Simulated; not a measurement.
# Which axis? Three views of La₃Si₂

La₃Si₂ (space group P4/mbm, No. 127), with a = 7.941 Å and c = 4.484 Å. This is the relaxed structure, by r²SCAN.

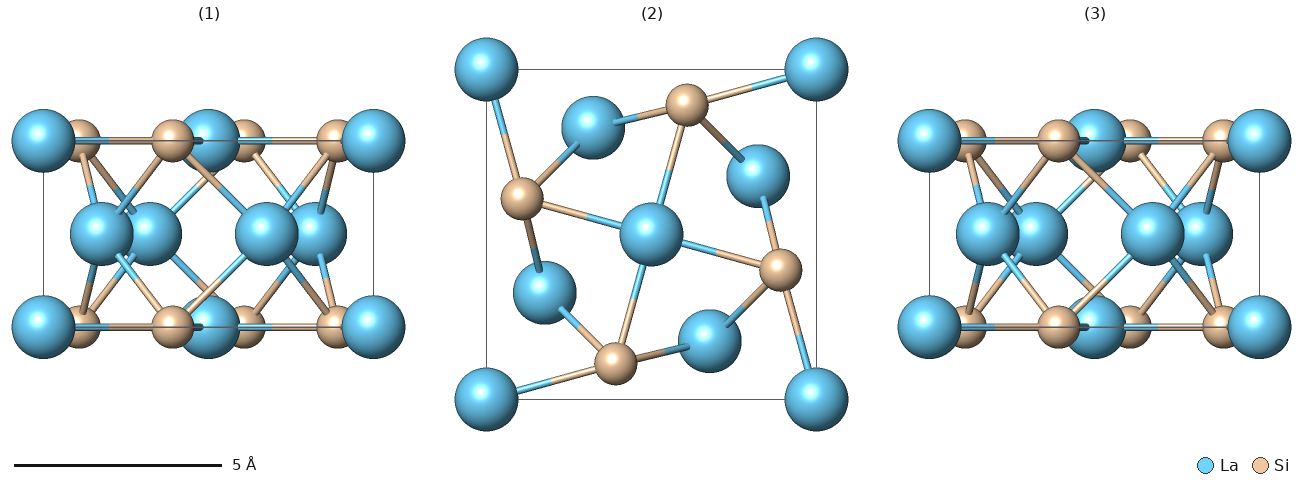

## Exercises

1. Which panel looks down c?

## Answers

1. Panel (2). Down c the outline of a tetragonal cell is a square, 7.94 Å on a side. The other two show rectangles of 7.94 by 4.48 Å.

Atoms that lie behind one another merge in such a view: the 22 balls drawn show at 18 places down a, 18 places down b and 13 places down c.

Whether La₃Si₂ takes this structure at room conditions isn't tested here.

Measured cost: 69 s on 4 threads of Arm Neoverse V1, shared host (cell relaxation, r2SCAN, La3Si2, 10 atoms, k-mesh 5×5×9, cutoff 500 eV).
